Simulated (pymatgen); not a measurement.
# Solving a cubic structure from its powder pattern

A compound of caesium and bromine in the ratio 1 : 1, with a density of 4.49 g/cm³, gives this powder pattern with Cu Kα₁ radiation (1.5406 Å). What is its structure?

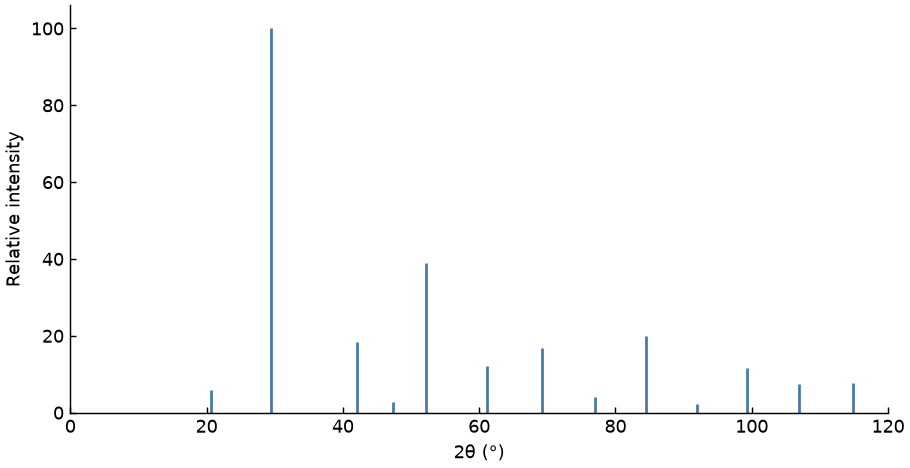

## Solution

1. With Cu Kα₁ radiation (1.5406 Å) the first seven lines stand at 2θ = 20.71°, 29.45°, 42.13°, 47.39°, 52.24°, 61.10° and 69.27°. Their sin² θ stand to each other as 1, 2, 4, 5, 6, 8 and 10, sums of three squares. Odd and even sums both occur, with indices mixed, so the lattice is primitive cubic, with a = 4.286 Å.
2. A formula unit weighs 212.8 g/mol. With the density of 4.49 g/cm³ the cell holds ρa³N_A/M = 1.00 of them, so one.
3. One formula unit in a primitive cubic cell leaves one place of full symmetry for each atom: a corner and the centre of the cell.

CsBr has the caesium chloride structure, space group Pm3̄m, a = 4.286 Å, with eight neighbours at √3a/2 = 3.71 Å. (The pattern is a simulation.)

Run time: 1.3 s on 1 thread of Arm Neoverse V2, shared host (pymatgen, X-ray powder pattern, CsBr).
